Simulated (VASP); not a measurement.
# Band structure of NaI

NaI in the cubic space group Fm3̄m, with a = 6.473 Å. These bands were taken from an r²SCAN calculation with spin–orbit coupling by VASP (a plane-wave cutoff of 350 eV and 6 × 6 × 6 k-points). Dots are the computed points. Zero is the top of the valence band.

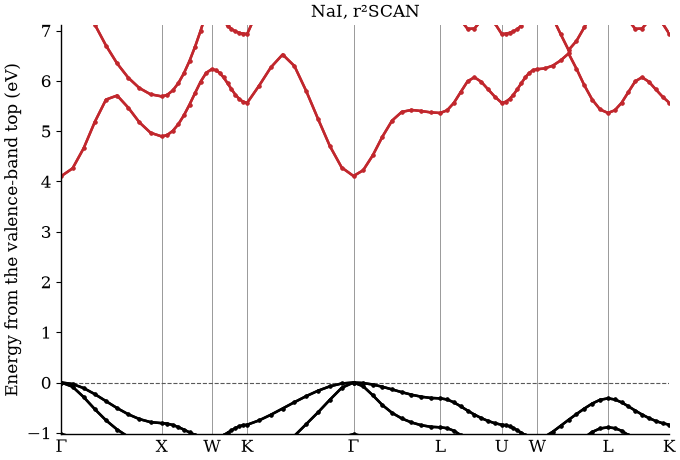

## Read from the plot

1. Where on the path is the highest filled state?
2. Where is the bottom of the conduction band?
3. Is the gap on this path direct, and how large is it?

## Answers

1. At Γ.
2. At Γ.
3. Direct, 4.11 eV.

Cost of the run (VASP, SCF and bands, r2SCAN, spin-orbit, NaI, 2 atoms, k-mesh 6×6×6, cutoff 350 eV): 4.9 min of wall time on 4 MPI ranks of Intel Xeon Platinum 8259CL at 2.50GHz (Skylake/Cascade Lake), shared host.
